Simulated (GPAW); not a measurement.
# O K ELNES/XANES of Rb2O (R-3m) from DFT, part 2 of 3

What does one-electron theory with a core hole give for the O K edge of Rb2O (R-3m)?

GPAW 26.7.0; X-ray absorption from dipole matrix elements to empty bands, plane-wave PAW LDA.

So far. Step 2 (Ground state of the crystal): The mesh shows a gap of 0.37 eV, so the hole is first treated in a charged cell, without the excited electron. Step 3 (Spectrum without a core hole, O atom 3): Main maxima below 24 eV (height): 1.5 eV (1.12), 4.2 eV (1.14), 5.5 eV (1.36), 8.3 eV (1.94), 11.6 eV (1.29) and 14.7 eV (1.00). A K edge sees empty p states on the absorber.

## Step 5: Spectrum with FCH, O atom 3

The holes are 6.4 Å apart. In GPAW the data set carries the hole's charge, so charge=0 means a charged cell and charge=-1 a neutral one. The excited electron is left out and a uniform background balances the charge. After the field has converged, empty bands are computed with the density fixed and the dipole matrix elements are summed.

Contents of xas.py:

```python
import numpy as np
from ase import Atoms
from ase.parallel import parprint, paropen
from gpaw import GPAW, PW, FermiDirac, Mixer, MixerDif, setup_paths
from gpaw.test import gen
setup_paths.insert(0, '.')
gen('O', name='fch1s', xcname='LDA', corehole=(1, 0, 1), write_xml=True)
from gpaw.mpi import world
world.barrier()

atoms = Atoms('Rb6O3',
    cell=[[0, 2.49702588, -5.93898765],
     [6.48746353, 3.74553881, 0],
     [6.48746353, -3.74553881, 0]],
    scaled_positions=[[0.785403, 0.738199, 0.261801],
     [0.785403, 0.07153233, 0.59513433],
     [0.785403, 0.40486567, 0.92846767],
     [0.214597, 0.261801, 0.738199],
     [0.214597, 0.59513433, 0.07153233],
     [0.214597, 0.92846767, 0.40486567],
     [0, 0, 0],
     [0, 0.33333333, 0.33333333],
     [0, 0.66666667, 0.66666667]],
    pbc=True)
atoms.calc = calc = GPAW(legacy_gpaw=True, mode=PW(500, force_complex_dtype=True), xc='LDA', setups={6: 'fch1s'},
    kpts={'size': (2, 2, 2), 'gamma': True}, occupations=FermiDirac(0.02),
    charge=0, mixer=Mixer(0.1, 5, 50), maxiter=150,
    convergence={'density': 0.0001, 'eigenstates': 1e-6}, txt='scf.txt')
energy = atoms.get_potential_energy() + calc.get_reference_energy()
ef = calc.get_fermi_level()
out = dict(energy=energy, fermi=ef, forces=atoms.get_forces().tolist())
parprint(f'all-electron energy {energy:.4f} eV, Fermi level {ef:.4f} eV')
ev = np.array([[calc.get_eigenvalues(k, s) for k in range(len(calc.get_ibz_k_points()))] for s in range(calc.get_number_of_spins())])
out['homo'], out['lumo'], out['counts'] = ev[ev < ef].max(), ev[ev > ef].min(), sorted(set((ev < ef).sum((0, 2)).tolist()))
out['filled'] = (ev[:, 0] < ef).sum(1).tolist()

from ase.units import Ha
from gpaw.xas import dipole_matrix_elements
nb = int(calc.get_number_of_electrons() / 2) + 174
top, nb = nb, nb + 8 + nb // 12
nscf = calc.fixed_density(kpts={'size': (3, 3, 3), 'gamma': True}, nbands=nb,
    convergence={'bands': top, 'eigenstates': 1e-5}, maxiter=60, txt='nscf.txt')
cell = atoms.cell.array
ops = [cell.T @ U.T @ np.linalg.inv(cell.T) for U in nscf.wfs.kd.symmetry.op_scc]
filled = [36]  # bands filled in the ground state, by spin
E = np.arange(-6, 34, 0.1)
fwhm = np.interp(E, [4, 25], [0.9, 3.5])
Y, X, zero, highest = 0, 0, 1e9, 1e9
for spin in range(nscf.get_number_of_spins()):
    wfs = nscf.wfs
    A = dipole_matrix_elements(wfs.setups[6])
    eps = np.zeros((wfs.kd.nibzkpts, nb))
    d = np.zeros((3, A.shape[1], wfs.kd.nibzkpts, nb), complex)
    for kpt in wfs.kpt_u:
        if kpt.s == spin and 6 in kpt.P_ani:
            eps[kpt.k] = kpt.eps_n * Ha
            d[:, :, kpt.k] = (kpt.weight * wfs.nspins / 2) ** 0.5 * np.inner(A, kpt.P_ani[6])
    world.sum(eps)
    world.sum(d)
    T = np.einsum('amkn,bmkn->abkn', d, d.conj()).real
    T = sum(np.einsum('ai,ijkn,bj->abkn', R, T, R) for R in ops) / len(ops)
    empty = np.ones_like(eps, bool) & (np.arange(nb) >= filled[spin])
    zero, highest = min(zero, eps[empty].min()), min(highest, eps[:, top - 1].min())
    lines = [(eps, T, empty)] if spin == 0 else lines + [(eps, T, empty)]
for eps, T, empty in lines:
    f = np.einsum('aakn->akn', T).reshape(3, -1)
    x = eps.ravel() - zero
    w = np.interp(x, E, fwhm) / 2.35482
    g = np.exp(-0.5 * ((E[:, None] - x) / w) ** 2) / (w * (2 * np.pi) ** 0.5)
    Y = Y + (f * empty.ravel()) @ g.T
    X = X + (f * ~empty.ravel()) @ g.T
out.update(E=E.round(2).tolist(), xas=Y.tolist(), xes=X.tolist(), zero=zero, valid=highest - zero, nk=len(eps), nb=nb)
for i in range(0, len(E), 10):
    parprint(f'{E[i]:7.2f}', *(f'{v:10.3e}' for v in Y[:, i]))
import json
with paropen('out.json', 'w') as f:
    json.dump(out, f)
```

Launch:

```console
$ OMP_NUM_THREADS=1 mpirun -n 2 gpaw python xas.py
```

Numbers of over 12 decimals in the logs are rounded to 6 here.

The program printed:

```text
Input parameters:
  convergence: {density: 0.0001,
                eigenstates: 1e-06}
  kpts: {gamma: True,
         size: (2, 2, 2)}
  maxiter: 150
  mixer: {backend: pulay,
          beta: 0.1,
          method: separate,
          nmaxold: 5,
          weight: 50}
  mode: {ecut: 500.0,
         force_complex_dtype: True,
         name: pw}
  occupations: {fixmagmom: False,
                name: fermi-dirac,
                width: 0.02}
  setups: {6: fch1s}

Initialize ...

[... PAW data sets ...]

Reference energy: -491573.597742  # eV

Spin-paired calculation

[... convergence settings ...]
Symmetries present (total): 4
  [... symmetry matrices ...]

8 k-points: 2 x 2 x 2 Monkhorst-Pack grid + [1/4,1/4,1/4]
6 k-points in the irreducible part of the Brillouin zone
       k-points in crystal coordinates                weights
   0:     0.00000000    0.00000000    0.00000000          1/8
   1:     0.00000000    0.50000000    0.00000000          2/8
   2:     0.00000000    0.50000000    0.50000000          1/8
   3:     0.50000000    0.00000000    0.00000000          1/8
   4:     0.50000000    0.50000000    0.00000000          2/8
   5:     0.50000000    0.50000000    0.50000000          1/8

Wave functions: Plane wave expansion
  Cutoff energy: 500.000 eV
  Number of coefficients (min, max): 7326, 7371
  Pulay-stress correction: 0.000000 eV/Ang^3 (de/decut=0.000000)
  Using FFTW library
  Wavefunction extrapolation:
    Improved wavefunction reuse through dual PAW basis

Occupation numbers: Fermi-Dirac:
  width: 0.0200  # eV

Eigensolver
   Davidson(niter=2)

Densities:
  Coarse grid: 35*40*40 grid
  Fine grid: 70*80*80 grid
  Total Charge: 1.000000

Density mixing:
  Method: separate
  Backend: pulay
  Linear mixing parameter: 0.1
  old densities: 5
  Width of damping distribution: 1.1
  Damping of long wavelength oscillations: 50

[... Hamiltonian set-up ...]
Number of atoms: 9
Number of atomic orbitals: 42
Number of bands in calculation: 42
Number of valence electrons: 72
Bands to converge: occupied

... initialized

Initializing position-dependent things.

Density initialized from atomic densities
Creating initial wave functions:
  42 bands from LCAO basis set

        O          ORb       O Rb

                       Rb
                          Rb

                   Rb        Rb

Atomic positions and initial magnetic moments

Positions:
   0 Rb     6.487464    3.745539   -4.664499    ( 0.0000,  0.0000,  0.0000)
   1 Rb     4.324976    0.000000   -4.664499    ( 0.0000,  0.0000,  0.0000)
   2 Rb     8.649951    0.000000   -4.664499    ( 0.0000,  0.0000,  0.0000)
   3 Rb     6.487464   -1.248513   -1.274489    ( 0.0000,  0.0000,  0.0000)
   4 Rb     4.324976    2.497026   -1.274489    ( 0.0000,  0.0000,  0.0000)
   5 Rb     8.649951    2.497026   -1.274489    ( 0.0000,  0.0000,  0.0000)
   6 O      0.000000    0.000000    0.000000    ( 0.0000,  0.0000,  0.0000)
   7 O      4.324976    0.000000    0.000000    ( 0.0000,  0.0000,  0.0000)
   8 O      8.649951   -0.000000    0.000000    ( 0.0000,  0.0000,  0.0000)

Unit cell:
           periodic     x           y           z      points  spacing
  1. axis:    yes    0.000000    2.497026   -5.938988    35     0.1697
  2. axis:    yes    6.487464    3.745539    0.000000    40     0.1524
  3. axis:    yes    6.487464   -3.745539    0.000000    40     0.1524

  Lengths:   6.442570   7.491078   7.491078
  Angles:   60.000000 101.174113  78.825887

Effective grid spacing dv^(1/3) = 0.1727

iter:   1   -79.053058
iter:   2   -68.355801   -1.07  -0.93
iter:   3   -57.008579   -0.48  -1.02
iter:   4   -59.475729   -0.97  -1.25
iter:   5   -56.421250   -1.38  -1.17
iter:   6   -54.844796   -1.44  -1.29
iter:   7   -54.902616   -1.09  -1.48
iter:   8   -54.400374   -1.60  -1.61
iter:   9   -54.410294   -2.62  -1.97
iter:  10   -54.365748   -2.64  -1.99
iter:  11   -54.366721   -3.36  -2.29
iter:  12   -54.372679c  -2.93  -2.33
iter:  13   -54.369310c  -2.91  -2.47
iter:  14   -54.367808c  -4.15  -2.50
iter:  15   -54.364747c  -3.12  -2.53
iter:  16   -54.361082c  -3.83  -2.76
iter:  17   -54.361165c  -4.70  -3.53
iter:  18   -54.361147c  -5.37  -3.47
iter:  19   -54.361132c  -6.57c -3.88
iter:  20   -54.361130c  -6.46c -4.06c

Converged after 20 iterations.

Dipole moment: (0.000000, -0.000000, 0.000000) |e|*Ang

Energy contributions relative to reference atoms: (reference = -491573.597742)

Kinetic:        +12.078593
Potential:      -20.976412
External:        +0.000000
XC:             -45.439364
Entropy (-ST):   -0.000010
Local:           -0.023943
SIC:             +0.000000
--------------------------
Free energy:    -54.361135
Extrapolated:   -54.361130

Showing only first 2 kpts
 Kpt  Band  Eigenvalues  Occupancy
  0    34      2.35822    2.00000
  0    35      2.46627    1.99995
  0    36      2.86516    0.00017
  0    37      5.47108    0.00000

  1    34      2.40808    2.00000
  1    35      2.42812    1.99999
  1    36      4.21858    0.00000
[...]
Fermi level: 2.67748

Gap: 0.399 eV
Transition (v -> c):
  (s=0, k=0, n=35, [0.00, 0.00, 0.00]) -> (s=0, k=0, n=36, [0.00, 0.00, 0.00])
No difference between direct/indirect transitions

Forces in eV/Ang:
  0 Rb    0.00000   -0.25531   -0.32193
  1 Rb   -0.21921    0.12009   -0.26169
  2 Rb    0.21921    0.12009   -0.26169
  3 Rb    0.00000    0.25531    0.32193
  4 Rb   -0.21921   -0.12009    0.26169
  5 Rb    0.21921   -0.12009    0.26169
  6 O     0.00000    0.00000    0.00000
  7 O     0.02947    0.00000    0.00000
  8 O    -0.02947    0.00000    0.00000
Scalar-relativistic atomic LDA calculation for O (Oxygen, Z=8)
Core hole in 1s state (1s occupation: 1.0)
300 radial gridpoints.
|------------------------------------------------|
|------------------------------------------------|
[... the atom generator's iteration count ...]

Energy contributions:
-------------------------
Kinetic:      +54.046737
XC:            -5.876031
Potential:   -102.458324
-------------------------
Total:        -54.287618

state      eigenvalue         ekin         rmax
-----------------------------------------------
1s^1.0 :   -21.731873    30.611423        0.127
2s^2.0 :    -1.594915     4.066245        0.801
2p^4.0 :    -1.067100     3.825706        0.682
-----------------------------------------------
(units: Bohr and Hartree)

Generating PAW setup
Kinetic energy of the core from tauc = 30.636371
Cutoffs:
rc(s)=1.300
rc(p)=1.130
rc(d)=1.170
rc(vbar)=1.300
rc(comp)=1.260
rc(nct)=1.300

Kinetic energy of the core states: 30.611423
Charge: 1.0
Core electrons: 1.0
Valence electrons: 6.0
Pseudo-core charge: 0.000198
Shape function alpha=6.299
Pseudo-electron charge 5.280306
state    eigenvalue         norm
--------------------------------
2s(2) :    -1.594915     1.065643
*s    :    -0.594915
2p(4) :    -1.067100     0.787205
*p    :    -0.067100
*d    :     0.000000
--------------------------------

Diagonalizing with gridspacing h=0.050

state   all-electron     PAW
-------------------------------
2s:      -1.594915    -1.596334
2p:      -1.067100    -1.073375
*d:                   -0.060686
*f:                   -0.013559
-------------------------------
all-electron energy -491627.9589 eV, Fermi level 2.6775 eV
[...]
31.00  5.279e-05  5.182e-05  5.657e-05
  32.00  4.951e-05  4.830e-05  5.147e-05
  33.00  4.389e-05  4.428e-05  4.530e-05
```

The job ended after 3.7 min (2 MPI ranks of Arm Neoverse V2, shared host; peak memory 0.54 GiB; 7.4 min of CPU time).

The O K spectrum, O atom 3, full core hole (charged cell) (energy from the lowest empty level; intensity scaled to a mean of 1 over the first 20 eV; polarised curves are means over the symmetry-equivalent atoms):

```csv
E (eV),isotropic,ε ⊥ c,ε ∥ c
-2.0,0.00,0.00,0.00
-0.5,0.00,0.00,0.00
1.0,0.22,0.15,0.37
2.5,0.34,0.30,0.42
4.0,0.86,0.46,1.64
5.5,1.44,1.80,0.73
7.0,1.76,1.87,1.53
8.5,1.69,1.72,1.62
10.0,1.01,1.09,0.85
11.5,1.25,1.27,1.21
13.0,0.87,0.89,0.83
14.5,0.92,0.98,0.80
16.0,0.78,0.69,0.97
17.5,0.87,0.73,1.15
19.0,1.01,0.98,1.08
20.5,1.06,1.09,1.01
22.0,0.99,0.95,1.06
23.5,0.94,0.94,0.94
25.0,0.98,1.06,0.83
26.5,1.06,1.15,0.90
28.0,1.05,1.08,1.00
29.5,1.01,0.99,1.06
31.0,0.99,0.96,1.04
```

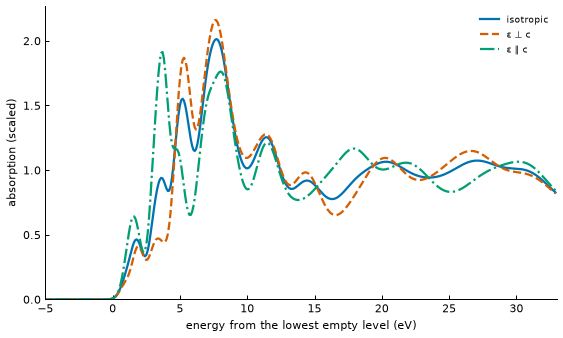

The O K edge, O atom 3, full core hole (charged cell): main maxima at 5.2, 7.7 and 11.4 eV.

Main maxima below 24 eV (height): 1.8 eV (0.46), 3.6 eV (0.94), 5.2 eV (1.55), 7.7 eV (2.01), 11.4 eV (1.25), 14.4 eV (0.92) and 20.3 eV (1.06). 

The hole costs E(hole) − E(ground) = 527.93 eV, and the lowest empty level of the hole cell on the spectrum's mesh lies at 2.87 eV, which puts the zero at 530.79 eV. One term is added: -8.83 eV, since the hole is spin-paired here and a spin-polarised one costs that much less in the free atom (computed apart). The photon energy is then 521.96 eV. The functional and the charged cell's background leave an error in such absolute values: in the free atom LDA prices this hole 4.1 eV below PBE (computed apart), and PBE is itself good to a few eV.

## Step 6: Excitation energy, O atom 3

With the excited electron kept in the cell the system stays neutral, and the energy difference is an excitation energy by itself. In a small cell that electron takes up a good share of the lowest empty band, or all of one, which shifts the value from the true onset.

Changed against the first core-hole run: core hole to XCH, with the smearing that suits a partly filled band.

Contents of scf.py:

```python
import numpy as np
from ase import Atoms
from ase.parallel import parprint, paropen
from gpaw import GPAW, PW, FermiDirac, Mixer, MixerDif, setup_paths
from gpaw.test import gen
setup_paths.insert(0, '.')
gen('O', name='fch1s', xcname='LDA', corehole=(1, 0, 1), write_xml=True)
from gpaw.mpi import world
world.barrier()

atoms = Atoms('Rb6O3',
    cell=[[0, 2.49702588, -5.93898765],
     [6.48746353, 3.74553881, 0],
     [6.48746353, -3.74553881, 0]],
    scaled_positions=[[0.785403, 0.738199, 0.261801],
     [0.785403, 0.07153233, 0.59513433],
     [0.785403, 0.40486567, 0.92846767],
     [0.214597, 0.261801, 0.738199],
     [0.214597, 0.59513433, 0.07153233],
     [0.214597, 0.92846767, 0.40486567],
     [0, 0, 0],
     [0, 0.33333333, 0.33333333],
     [0, 0.66666667, 0.66666667]],
    pbc=True)
atoms.calc = calc = GPAW(legacy_gpaw=True, mode=PW(500, force_complex_dtype=True), xc='LDA', setups={6: 'fch1s'},
    kpts={'size': (2, 2, 2), 'gamma': True}, occupations=FermiDirac(0.04),
    charge=-1, mixer=Mixer(0.1, 5, 50), maxiter=150,
    convergence={'density': 0.0001, 'eigenstates': 1e-6}, txt='scf.txt')
energy = atoms.get_potential_energy() + calc.get_reference_energy()
ef = calc.get_fermi_level()
out = dict(energy=energy, fermi=ef, forces=atoms.get_forces().tolist())
parprint(f'all-electron energy {energy:.4f} eV, Fermi level {ef:.4f} eV')
ev = np.array([[calc.get_eigenvalues(k, s) for k in range(len(calc.get_ibz_k_points()))] for s in range(calc.get_number_of_spins())])
out['homo'], out['lumo'], out['counts'] = ev[ev < ef].max(), ev[ev > ef].min(), sorted(set((ev < ef).sum((0, 2)).tolist()))
out['filled'] = (ev[:, 0] < ef).sum(1).tolist()
import json
with paropen('out.json', 'w') as f:
    json.dump(out, f)
```

Launch:

```console
$ OMP_NUM_THREADS=1 mpirun -n 2 gpaw python scf.py
```

The program printed:

```text
Input parameters:
  charge: -1
  convergence: {density: 0.0001,
                eigenstates: 1e-06}
  kpts: {gamma: True,
         size: (2, 2, 2)}
  maxiter: 150
  mixer: {backend: pulay,
          beta: 0.1,
          method: separate,
          nmaxold: 5,
          weight: 50}
  mode: {ecut: 500.0,
         force_complex_dtype: True,
         name: pw}
  occupations: {fixmagmom: False,
[...]
2s(2) :    -1.594915     1.065643
*s    :    -0.594915
2p(4) :    -1.067100     0.787205
*p    :    -0.067100
*d    :     0.000000
--------------------------------

Diagonalizing with gridspacing h=0.050

state   all-electron     PAW
-------------------------------
2s:      -1.594915    -1.596334
2p:      -1.067100    -1.073375
*d:                   -0.060686
*f:                   -0.013559
-------------------------------
all-electron energy -491624.2554 eV, Fermi level 3.9521 eV
[key lines of the parts left out:]
Converged after 18 iterations.
Dipole moment: (0.000000, -0.000000, 0.000000) |e|*Ang
Free energy:    -50.676932
Fermi level: 3.95206
```

Wall time 23 s (2 MPI ranks); peak memory 0.28 GiB; 47 s of CPU time.

The total-energy difference is 531.63 eV. With the free-atom term of -8.83 eV for this edge, the photon energy is 522.80 eV.

## Step 7: Cell without a hole, the energy reference

The cell and mesh change for the next run, so it gets a reference energy of its own.

Contents of scf.py:

```python
import numpy as np
from ase import Atoms
from ase.parallel import parprint, paropen
from gpaw import GPAW, PW, FermiDirac, Mixer, MixerDif, setup_paths
from gpaw.test import gen
setup_paths.insert(0, '.')
gen('O', name='nch1s', xcname='LDA', corehole=(1, 0, 0), write_xml=True)
from gpaw.mpi import world
world.barrier()

atoms = Atoms('Rb2O',
    cell=[[-4.32497569, 0, 0],
     [2.16248784, -3.74553881, 0],
     [2.16248784, 1.24851294, 5.93898765]],
    scaled_positions=[[0.476398, 0.738199, 0.214597],
     [0.523602, 0.261801, 0.785403],
     [0, 0, 0]],
    pbc=True)
atoms.calc = calc = GPAW(legacy_gpaw=True, mode=PW(500, force_complex_dtype=True), xc='LDA', setups={2: 'nch1s'},
    kpts={'size': (4, 4, 4), 'gamma': True}, occupations=FermiDirac(0.02),
    charge=0, mixer=Mixer(0.1, 5, 50), maxiter=150,
    convergence={'density': 0.0001, 'eigenstates': 1e-6}, txt='scf.txt')
energy = atoms.get_potential_energy() + calc.get_reference_energy()
ef = calc.get_fermi_level()
out = dict(energy=energy, fermi=ef, forces=atoms.get_forces().tolist())
parprint(f'all-electron energy {energy:.4f} eV, Fermi level {ef:.4f} eV')
ev = np.array([[calc.get_eigenvalues(k, s) for k in range(len(calc.get_ibz_k_points()))] for s in range(calc.get_number_of_spins())])
out['homo'], out['lumo'], out['counts'] = ev[ev < ef].max(), ev[ev > ef].min(), sorted(set((ev < ef).sum((0, 2)).tolist()))
out['filled'] = (ev[:, 0] < ef).sum(1).tolist()
import json
with paropen('out.json', 'w') as f:
    json.dump(out, f)
```

The program printed:

```text
Input parameters:
  convergence: {density: 0.0001,
                eigenstates: 1e-06}
  kpts: {gamma: True,
         size: (4, 4, 4)}
  maxiter: 150
  mixer: {backend: pulay,
          beta: 0.1,
          method: separate,
          nmaxold: 5,
          weight: 50}
  mode: {ecut: 500.0,
         force_complex_dtype: True,
         name: pw}
  occupations: {fixmagmom: False,
                name: fermi-dirac,
[...]
2s(2) :    -0.872866     1.079797
*s    :     0.127134
2p(4) :    -0.337925     0.876472
*p    :     0.662075
*d    :     0.000000
--------------------------------

Diagonalizing with gridspacing h=0.050

state   all-electron     PAW
-------------------------------
2s:      -0.872866    -0.873954
2p:      -0.337925    -0.341740
*d:                    0.050276
*f:                    0.077289
-------------------------------
all-electron energy -164051.9637 eV, Fermi level 2.4979 eV
[key lines of the parts left out:]
Converged after 24 iterations.
Dipole moment: (0.000000, -0.000000, -0.000000) |e|*Ang
Free energy:    -10.542212
Fermi level: 2.49789
```

It took 17 s on 2 MPI ranks; peak memory 0.19 GiB; 34 s of CPU time.

(Continued in part 3 of 3.)

[Banner, clock and machine lines of the logs are left out without a mark of their own.]

[Logs are printed without paths, hosts, clocks, repeated set-up lines and the standing remarks that a program may print on its own settings, such as how far it seeks lower states.]

[Hosts, paths, dates, database ids (printed as entryN), source tags and the programs' standing remarks are cut or masked in the printed files.]

[Lists of maxima count a maximum above −3 eV only where it reaches 4 % of the highest in the window and stands out from its surroundings by 2 % of it (1.5 % where it reaches 55 %); shoulders and weaker maxima are passed over, and of the rest the first, up to two pre-edge ones and the few strongest are named.]
